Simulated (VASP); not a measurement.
# The crystal structure of GeS

GeS (space group Pnma, No. 62), a = 10.118 Å, b = 3.644 Å and c = 4.020 Å. The picture shows the structure after relaxing cell and atoms with PBEsol with D3(BJ) dispersion in VASP.

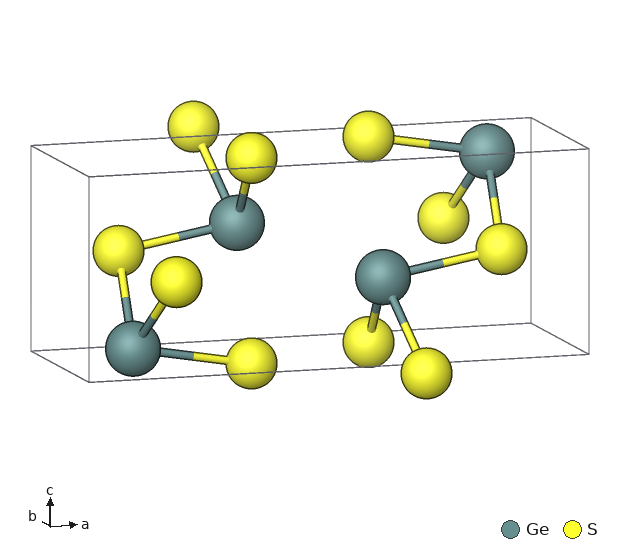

The frame is the conventional cell. Atoms beyond the cell are drawn where they complete the neighbours of those inside.

Around each Ge lie three S, 2.43–2.44 Å away. Each S is bound to three Ge. The bonds drawn link the atoms into layers; none run from one layer to the next.

With 4 formula units in a cell of 148.2 Å³ the density is 4.69 g/cm³.

The run (VASP, cell relaxation, PBEsol+D3(BJ), GeS, 8 atoms, k-mesh 2×6×6, cutoff 450 eV) took 2.2 min on 8 MPI ranks of Intel Xeon 6975P-C (Granite Rapids), shared host.
